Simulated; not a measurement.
## Polarisability and absorbance of two-dimensional MgSe (model structure)

Wanted: the polarisability per area and the absorbance of a MgSe (model structure) sheet. The structure is a model built here, which may or may not match a known phase.

Calculated with an electronic-structure code; DFT, PBE, plane-wave PAW, default files, scalar-relativistic, independent-particle optical response without local fields.

**1. The starting structure**

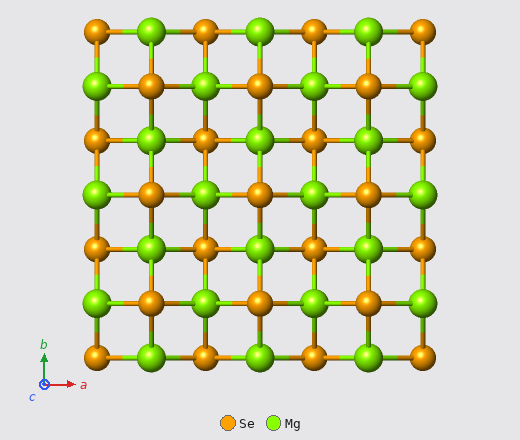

The cell as given, from above (selenium orange, magnesium green). 3×3×1 cells are drawn. Some periodic images of atoms are drawn too.

The cell holds 4 atoms: 2 Se and 2 Mg. Its edges and angles: a = 4.398 Å, b = 4.398 Å, c = 30.203 Å, α = 90.0°, β = 90.0°, γ = 90.0°. All Zn replaced by Mg in a single layer of ZnSe. Vacuum lies along c. The height across the vacuum is the one that the program set for its solve, not the one typed.

**2. Relaxation**

Spectra hang on bond lengths, so the cell is first brought to its minimum.

This step: DFT, PBE, plane-wave PAW, default files, scalar-relativistic, relaxation.

File input.yaml:

```yaml
crystal:
  lattice:
    - [4.39795698, 0.0, 0.0]
    - [0.0, 4.39795698, 0.0]
    - [0.0, 0.0, 18.9900116]
  atoms:
    - { symbol: Se, position: [0.0, 0.0, 0.41571124] }
    - { symbol: Se, position: [0.5, 0.5, 0.58428876] }
    - { symbol: Mg, position: [0.0, 0.5, 0.5] }
    - { symbol: Mg, position: [0.5, 0.0, 0.5] }
  periodic: [true, true, false]
kpoints:
  mp_grid: { grid: [6, 6, 1] }
scf:
  occupations: { method: fermi_dirac, width: 0.05 }
hamiltonian:
  xc: pbe
  pseudopotentials: { kind: paw }
output:
  forces: true
  stress: true
relax:
  f_tol: 0.02
  max_steps: 50
  cell: {}
```

On the command line:

```sh
> dft run input.yaml --threads 4 --pin off --max-ram 8192MiB --backend cpu --events-out ev --progress --plain --runs-dir out
```

Numbers of over 12 decimals in the logs are rounded to 6 here.

Log:

```text
Warning: crystal.periodic: the lattice vector that does not repeat stood 0.000° off the slab's normal, 18.990 Å along it as the deck builds it. The run solves the slab on a vector along the normal, 30.203 Å long, with every atom where it was (on the deck's vector they left 15.79 Å outside them, and the widest stretch free of ions among them is 1.60 Å). A fractional position that the run reports is one of the run's ce [...]
crystal.periodic: the lattice vector that does not repeat stood 0.000° off the slab's normal, 18.990 Å along it as the deck builds it. The run solves the slab on a vector along the normal, 30.203 Å long, with every atom where it was (on the deck's vector they left 15.79 Å outside them, and the widest stretch free of ions among them is 1.60 Å). A fractional position that the run reports is one of the run's cell, which [...]
Engine: dft, x86_64-unknown-linux-gnu
Pseudopotentials: kind: paw
Pseudopotential: Se, paw, valence charge 16, recommended cutoff 420 eV (normal), Se.paw
Pseudopotential: Mg, paw, valence charge 10, recommended cutoff 420 eV (normal), Mg.paw
Functional definition: PBE
  parameter kappa = 0.804
  parameter beta = 0.066725
  exchange = pbe_x(kappa = kappa, mu = beta*pi^2/3)
  correlation = pbe_c(beta = beta)
Crystal: 4 atoms, lattice volume = 584.179 Å³
Basis set: ecut = 420 eV, 11493 PW (Γ), exchange–correlation on 60×60×432 points (8 copies of the dense FFT grid, shifted against one another)
Bands: 32, of which v1, the nominal top of the filled ones, is band 26 counted from 1 (25 counted from 0)
Symmetry: 16 space group operations
Space group: P4/nmm (ITA 129), of the structure as read, at distance tolerance 8.4e-5 Å
k-points: 10 of 36
Non-local potential: Se, projectors of the file, l = 0: 2, l = 1: 2, l = 2: 3, l = 3: 1
Non-local potential: Mg, projectors of the file, l = 0: 3, l = 1: 2, l = 2: 1
PAW form: soft (Blöchl's): semilocal exchange-correlation on the pseudo side does not see the compensation charge
PAW one-centre angular grid: Se, 590 points (default); XC on 64 Gauss nodes
PAW one-centre angular grid: Mg, 110 points (default); XC on 64 Gauss nodes
Initial density: superposition of atomic densities (neutral atoms: chi_scale 0, normalization atom), corrected by the library's trained network
Initial wavefunctions: pseudopotential atomic-orbital guess
Functional: x = pbe(κ = 0.804, μ = 0.219515), c = pbe(β = 0.066725)
SCF iter   1: F=—  HF=-14789.936465 eV  |F-HF|=—  |Δ(HF+E_count)|=         —  Δρ=5.20e-4  dr2=3.81e-3  ethr=1.77e-3  ⟨swp⟩=15.0  Hψ=2107  notcnv=0
preconditioner: auto → Resta (q_TF=auto, 1.823 Å⁻¹)  ε∞=1.4  [insulator: Δε(μ)=3.184 eV  Ē_g=9.208 eV  σ=0.050 eV  W_gap=1.00  n_scr=60 (ndim 8)  ℏωp=6.1 eV  f_vac=0.790  D(μ)=0.00/eV (n_scr^D=0)  ε∞_Penn≈1.4  vacuum switching on, ρ_ref=6.1e-3 e/Å³]
SCF iter   2: F=—  HF=-14789.934853 eV  |F-HF|=—  |Δ(HF+E_count)|=   1.61e-3  Δρ=2.46e-4  dr2=7.15e-4  ethr=7.32e-6  ⟨swp⟩=3.5  Hψ=712  notcnv=0  defer=18
SCF iter   3: F=—  HF=-14789.936284 eV  |F-HF|=—  |Δ(HF+E_count)|=   1.43e-3  Δρ=1.17e-4  dr2=2.47e-4  ethr=1.37e-6  ⟨swp⟩=2.6  Hψ=427  notcnv=0  defer=18
SCF iter   4: F=—  HF=-14789.936543 eV  |F-HF|=—  |Δ(HF+E_count)|=   2.59e-4  Δρ=3.24e-5  dr2=1.00e-5  ethr=4.74e-7  ⟨swp⟩=2.5  Hψ=400  notcnv=0  defer=18
SCF iter   5: F=—  HF=-14789.936609 eV  |F-HF|=—  |Δ(HF+E_count)|=   6.61e-5  Δρ=9.83e-6  dr2=5.73e-7  ethr=1.92e-8  ⟨swp⟩=3.3  Hψ=553  notcnv=0  defer=18
SCF iter   6: F=-14789.936610 eV  HF=-14789.936610 eV  |F-HF|=1.86e-7  |Δ(HF+E_count)|=   3.91e-7  Δρ=1.67e-6  dr2=4.99e-8  ethr=1.92e-10  ⟨swp⟩=6.3  Hψ=1213  notcnv=0
SCF 1 converged in 6 iterations: F = -14789.936610 eV  dr2 = 4.99e-8
  greatest PAW one-centre occupation: 1.000 electrons in one spin orbital (limit 2), on the Mg atom at site 3 (counted from 0), in its partial waves of l = 0
relax step   1: F+E_penalty+E_count = -14789.93660977 eV  Δ(F+E_penalty+E_count) = +0.000e0 eV  max|allowed force component| = 1.243e0 eV/Å  Δτ_max = 0.0000 Å  P = -0.915 N/m  Ω = 584.179 Å³  fix = [c, alpha, beta]  reactions: c +0.000 N/m  (6 SCF iters, dr2 threshold 1.00e-7 eV, accepted)
Crystal: 4 atoms, lattice volume = 585.456 Å³
Basis set: ecut = 420 eV, 11557 PW (Γ), exchange–correlation on 60×60×432 points (8 copies of the dense FFT grid, shifted against one another)
Initial density: handed on by an earlier stage of this run
Initial wavefunctions: those handed on with the density
iter 1 solved again at ethr=1.97e-4 eV; its pass at ethr=3.10e-3 eV (dr2=1.03e-1 eV) is discarded
SCF iter   1: F=—  HF=-14790.227462 eV  |F-HF|=—  |Δ(HF+E_count)|=         —  Δρ=2.75e-3  dr2=1.03e-1  ethr=1.97e-4  ⟨swp⟩=2.2  Hψ=1742  notcnv=0  defer=1
preconditioner: auto → Resta (q_TF=auto, 1.822 Å⁻¹)  ε∞=1.4  [insulator: Δε(μ)=3.522 eV  Ē_g=9.644 eV  σ=0.050 eV  W_gap=1.00  n_scr=60 (ndim 8)  ℏωp=6.1 eV  f_vac=0.800  D(μ)=0.00/eV (n_scr^D=0)  ε∞_Penn≈1.4  vacuum switching on, ρ_ref=6.7e-3 e/Å³]
SCF iter   2: F=—  HF=-14790.201232 eV  |F-HF|=—  |Δ(HF+E_count)|=   2.62e-2  Δρ=1.25e-3  dr2=8.47e-3  ethr=1.97e-4  ⟨swp⟩=3.4  Hψ=511  notcnv=0
SCF iter   3: F=—  HF=-14790.199801 eV  |F-HF|=—  |Δ(HF+E_count)|=   1.43e-3  Δρ=5.31e-4  dr2=1.64e-3  ethr=1.63e-5  ⟨swp⟩=3.0  Hψ=498  notcnv=0
SCF iter   4: F=—  HF=-14790.199836 eV  |F-HF|=—  |Δ(HF+E_count)|=   3.49e-5  Δρ=1.16e-4  dr2=7.31e-5  ethr=3.15e-6  ⟨swp⟩=2.4  Hψ=411  notcnv=0
SCF iter   5: F=—  HF=-14790.199894 eV  |F-HF|=—  |Δ(HF+E_count)|=   5.84e-5  Δρ=3.52e-5  dr2=6.20e-6  ethr=1.41e-7  ⟨swp⟩=3.0  Hψ=650  notcnv=0
SCF iter   6: F=-14790.199897 eV  HF=-14790.199897 eV  |F-HF|=2.65e-7  |Δ(HF+E_count)|=   2.64e-6  Δρ=4.98e-6  dr2=1.36e-7  ethr=7.69e-10  ⟨swp⟩=4.4  Hψ=1590  notcnv=0
SCF 2 converged in 6 iterations: F = -14790.199897 eV  dr2 = 1.36e-7
relax step   2: F+E_penalty+E_count = -14790.19989709 eV  Δ(F+E_penalty+E_count) = -2.633e-1 eV  max|allowed force component| = 9.367e-2 eV/Å  Δτ_max = 0.1949 Å  P = +0.810 N/m  Ω = 585.456 Å³  energy of the carried Pulay correction = -7.797e-6 eV  fix = [c, alpha, beta]  reactions: c +0.000 N/m  (6 SCF iters, dr2 threshold 4.00e-7 eV, accepted)
Crystal: 4 atoms, lattice volume = 598.805 Å³
Basis set: ecut = 420 eV, 11813 PW (Γ), exchange–correlation on 60×60×432 points (8 copies of the dense FFT grid, shifted against one another)
iter 1 solved again at ethr=5.27e-6 eV; its pass at ethr=3.10e-3 eV (dr2=2.74e-3 eV) is discarded
SCF iter   1: F=—  HF=-14790.222914 eV  |F-HF|=—  |Δ(HF+E_count)|=         —  Δρ=5.80e-4  dr2=2.78e-3  ethr=5.27e-6  ⟨swp⟩=3.1  Hψ=1817  notcnv=0
preconditioner: auto → Resta (q_TF=auto, 1.816 Å⁻¹)  ε∞=1.4  [insulator: Δε(μ)=3.465 eV  Ē_g=9.591 eV  σ=0.050 eV  W_gap=1.00  n_scr=60 (ndim 8)  ℏωp=6.1 eV  f_vac=0.803  D(μ)=0.00/eV (n_scr^D=0)  ε∞_Penn≈1.4  vacuum switching on, ρ_ref=6.7e-3 e/Å³]
SCF iter   2: F=—  HF=-14790.222440 eV  |F-HF|=—  |Δ(HF+E_count)|=   4.74e-4  Δρ=2.79e-4  dr2=4.90e-4  ethr=5.27e-6  ⟨swp⟩=2.0  Hψ=395  notcnv=0
SCF iter   3: F=—  HF=-14790.222435 eV  |F-HF|=—  |Δ(HF+E_count)|=   4.41e-6  Δρ=9.16e-5  dr2=1.17e-4  ethr=9.42e-7  ⟨swp⟩=2.7  Hψ=452  notcnv=0
SCF iter   4: F=—  HF=-14790.222512 eV  |F-HF|=—  |Δ(HF+E_count)|=   7.65e-5  Δρ=2.41e-5  dr2=2.80e-6  ethr=2.25e-7  ⟨swp⟩=2.3  Hψ=413  notcnv=0
SCF iter   5: F=-14790.222513 eV  HF=-14790.222513 eV  |F-HF|=2.29e-7  |Δ(HF+E_count)|=   1.66e-6  Δρ=5.17e-6  dr2=1.57e-7  ethr=7.69e-10  ⟨swp⟩=7.0  Hψ=1366  notcnv=0
SCF 3 converged in 5 iterations: F = -14790.222513 eV  dr2 = 1.57e-7
relax step   3: F+E_penalty+E_count = -14790.22251321 eV  Δ(F+E_penalty+E_count) = -2.262e-2 eV  max|allowed force component| = 3.081e-2 eV/Å  Δτ_max = 0.0374 Å  P = +0.507 N/m  Ω = 598.805 Å³  energy of the carried Pulay correction = -8.829e-5 eV  fix = [c, alpha, beta]  reactions: c +0.000 N/m  (5 SCF iters, dr2 threshold 4.00e-7 eV, accepted)
[...]
relax step   4: F+E_penalty+E_count = -14790.23418707 eV  Δ(F+E_penalty+E_count) = -1.167e-2 eV  max|allowed force component| = 1.444e-2 eV/Å  Δτ_max = 0.0418 Å  P = +0.023 N/m  Ω = 617.269 Å³  energy of the carried Pulay correction = -1.967e-4 eV  fix = [c, alpha, beta]  reactions: c +0.000 N/m  (5 SCF iters, dr2 threshold 3.69e-7 eV, accepted)
Basis set: ecut = 420 eV, 12093 PW (Γ), exchange–correlation on 64×64×432 points (8 copies of the dense FFT grid, shifted against one another)
Initial wavefunctions: pseudopotential atomic-orbital guess (no wavefunctions were taken with the density)
iter 1 solved again at ethr=3.86e-7 eV; its pass at ethr=3.10e-3 eV (dr2=2.01e-4 eV) is discarded
SCF iter   1: F=—  HF=-14790.212088 eV  |F-HF|=—  |Δ(HF+E_count)|=         —  Δρ=2.63e-4  dr2=1.53e-5  ethr=3.86e-7  ⟨swp⟩=5.2  Hψ=3093  notcnv=0
preconditioner: auto → Resta (q_TF=auto, 1.806 Å⁻¹)  ε∞=1.4  [insulator: Δε(μ)=3.377 eV  Ē_g=9.511 eV  σ=0.050 eV  W_gap=1.00  n_scr=60 (ndim 8)  ℏωp=6.0 eV  f_vac=0.805  D(μ)=0.00/eV (n_scr^D=0)  ε∞_Penn≈1.4  vacuum switching on, ρ_ref=6.6e-3 e/Å³]
SCF iter   2: F=—  HF=-14790.226486 eV  |F-HF|=—  |Δ(HF+E_count)|=   1.44e-2  Δρ=1.32e-4  dr2=3.59e-6  ethr=2.94e-8  ⟨swp⟩=3.3  Hψ=547  notcnv=0  defer=1
SCF iter   3: F=—  HF=-14790.232254 eV  |F-HF|=—  |Δ(HF+E_count)|=   5.77e-3  Δρ=5.82e-5  dr2=1.04e-6  ethr=6.91e-9  ⟨swp⟩=3.7  Hψ=536  notcnv=0  defer=1
SCF iter   4: F=—  HF=-14790.234286 eV  |F-HF|=—  |Δ(HF+E_count)|=   2.03e-3  Δρ=8.21e-6  dr2=1.41e-7  ethr=2.00e-9  ⟨swp⟩=3.0  Hψ=492  notcnv=0  defer=1
SCF iter   5: F=—  HF=-14790.234368 eV  |F-HF|=—  |Δ(HF+E_count)|=   8.20e-5  Δρ=1.19e-6  dr2=1.80e-8  ethr=2.71e-10  ⟨swp⟩=3.0  Hψ=464  notcnv=0  defer=1
SCF iter   6: F=—  HF=-14790.234369 eV  |F-HF|=—  |Δ(HF+E_count)|=   1.64e-6  Δρ=2.65e-7  dr2=4.23e-10  ethr=3.46e-11  ⟨swp⟩=3.2  Hψ=480  notcnv=0  defer=1
SCF iter   7: F=-14790.234370 eV  HF=-14790.234370 eV  |F-HF|=1.78e-8  |Δ(HF+E_count)|=   3.32e-7  Δρ=5.11e-8  dr2=1.59e-11  ethr=1.00e-12  ⟨swp⟩=6.8  Hψ=1931  notcnv=0
SCF 5 converged in 7 iterations: F = -14790.234370 eV  dr2 = 1.59e-11
relax step   5: F+E_penalty+E_count = -14790.23436974 eV  Δ(F+E_penalty+E_count) = -1.827e-4 eV  max|allowed force component| = 1.442e-2 eV/Å  Δτ_max = 0.0000 Å  P = +0.023 N/m  Ω = 617.269 Å³  fix = [c, alpha, beta]  reactions: c +0.000 N/m  stress off target by 2.30e-2 N/m on what of the cell is left free  SCF on the basis re-selected at this cell (its energy is not comparable with the rows above)  (7 SCF iters)
basis re-selected at this cell: Δ(F+E_penalty+E_count) = -1.827e-4 eV, ΔP = -0.000 N/m vs the last step (what re-selecting the basis moved, of the pressure what is left beyond the Pulay correction that the steps carried, after the strain that the cell walked since its last selection, with what the two solves' SCF thresholds leave and, on support functions, any second-order correction that the steps lacked; it is no measure of the basis error at this ecutwfc). The dense FFT grid was sized anew with the basis: this SCF ran on 32×32×216 points, the steps before it on 30×30×216, so part of this shift can come from that change (see relax.cell in the input reference). [rest of the remark cut]
SCF converged after 7 iterations
Free energy (F): -14790.234370 eV
Harris-Foulkes:  -14790.234370 eV  (|F-HF|=1.78e-8)
Internal energy: -14790.234370 eV  (E = F + TS)
E sigma→0 (E₀):  -14790.234370 eV
Fermi energy:    -4.827686 eV
--- Per-component energies (eV) ---
  E_band       = -2103.452544
  E_kinetic    = 389.885782
  E_local      = -83605.472209  (includes V_loc(G=0)·N_el)
  E_nonlocal   = -1001.831411
  E_hartree    = 41001.723924
  E_xc         = -267.393943
  E_vxc        = -272.348458  (∫ρ·V_xc dr)
  E_paw        = -4406.884378  (= ΣΔE_a)
  E_vpaw       = 382.866685  (= ΣTr[D̂ρ^β])
  E_aug_tail   = -0.001182  (compensation charges beyond the density's cutoff)
  E_ewald      = 33099.739048
  E_smearing   = -0.000000  (= −TS)
  E_closure    = -0.000000  (closes the sum)
  Σ components = -14790.234370   (vs F -14790.234370, Δ=0.00e0)
--- Forces (eV/Å), atoms counted from 1 ---
  atom   1  Se     0.00000000     0.00000000     0.01442001
  atom   2  Se     0.00000000     0.00000000    -0.01442001
  atom   3  Mg     0.00000000     0.00000000     0.00000000
  atom   4  Mg     0.00000000     0.00000000    -0.00000000
  max |Σ_I F_I| component: 3.99e-17 eV/Å
--- 2D stress c σ (N/m, compression-positive) ---
        0.022966       0.000000       0.000000
        0.000000       0.022966       0.000000
        0.000000       0.000000       0.000000
  P = ½ c Tr σ = 0.0230 N/m
--- Relaxed structure (4 steps of the walk, 4 accepted, 1 SCFs on fresh bases) ---
  F+E_penalty+E_count = -14790.23436974 eV   max|allowed force component| = 1.442e-2 eV/Å   (the final SCF, on the basis selected at the relaxed cell)
  cell:  # Å, volume = 617.2691 Å³
    - [4.520800, 0.0, 0.0]
    - [0.0, 4.520800, 0.0]
    - [0.0, 0.0, 30.202578]
  atoms:
    - { symbol: Se, position: [0, 0, 0.270457] }
    - { symbol: Se, position: [0.5, 0.5, 0.358298] }
    - { symbol: Mg, position: [0, 0.5, 0.314377] }
    - { symbol: Mg, position: [0.5, 0, 0.314377] }
```

The job ended after 15 s (4 threads of Intel Xeon Platinum 8488C (Sapphire Rapids), shared host; peak memory 1.1 GiB; 35 s of CPU time).

With the open boundary the program solves in a cell lengthened to 30.2 Å along the normal; volumes below are of that cell.

Step by step:

| step | energy less that of the first step (eV) | largest force component (eV/Å) | volume (Å³) |
| --- | --- | --- | --- |
| 1 | 0.0000 | 1.2432 | 584.18 |
| 2 | -0.2633 | 0.0937 | 585.46 |
| 3 | -0.2859 | 0.0308 | 598.81 |
| 4 | -0.2976 | 0.0144 | 617.27 |
| 5* | -0.2978 | 0.0144 | 617.27 |

Relaxation steps marked * repeat the geometry before them on a plane-wave basis chosen anew for their cell, so energy and pressure can jump there.

Forces are held to the 16 operations that the run works with; a distortion that breaks them can't arise in this run.

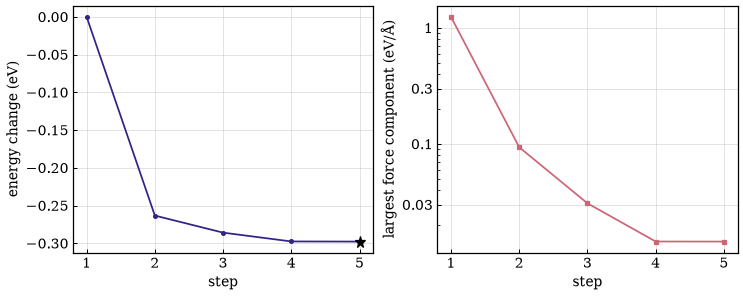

Energy and largest force along the relaxation. Stars mark steps on a basis chosen anew.

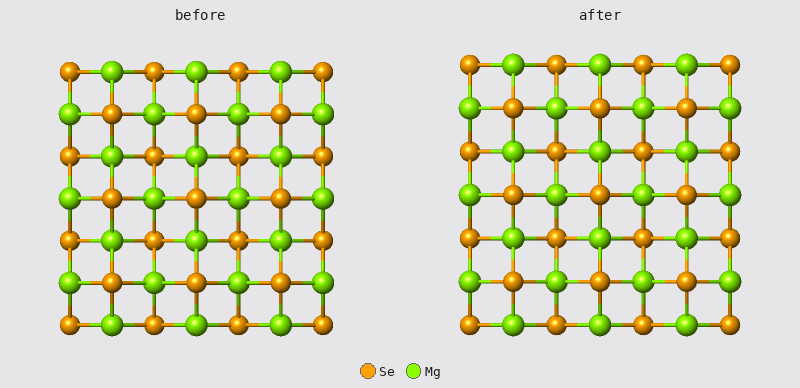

Before and after, at one scale.

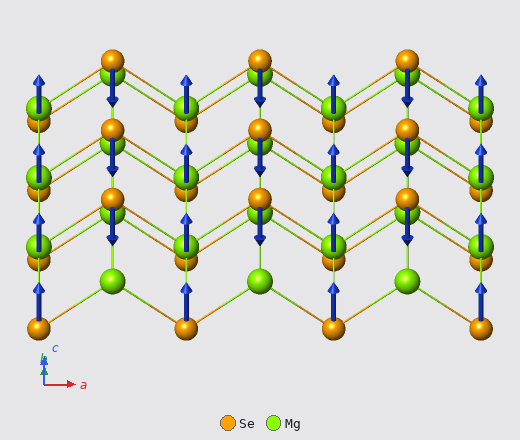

Displacements in the relaxation, exaggerated, measured against the changing cell; the longest in the cell stands for 0.27 Å. 3×3×1 cells are drawn. Some periodic images of atoms are drawn too.

| cell as run | before | after | change |
| --- | --- | --- | --- |
| a (Å) | 4.398 | 4.521 | +2.8 % |
| b (Å) | 4.398 | 4.521 | +2.8 % |

The atoms that moved most (Å, along periodic axes as changes of fractional coordinates times the final cell, across vacuum about the mean position):

| atom | dx | dy | dz | length |
| --- | --- | --- | --- | --- |
| Se1 | 0.000 | 0.000 | 0.274 | 0.274 |
| Se2 | 0.000 | 0.000 | -0.274 | 0.274 |

The relaxation ends with a largest force component of 0.014 eV/Å.

[end of part 1 of 2]

[Logs are printed without paths, hosts, clocks, repeated set-up lines and the standing remarks that a program may print on its own settings, such as how far it seeks lower states.]

[Hosts, paths, dates, database ids (printed as entryN), source tags and the programs' standing remarks are cut or masked in the printed files.]
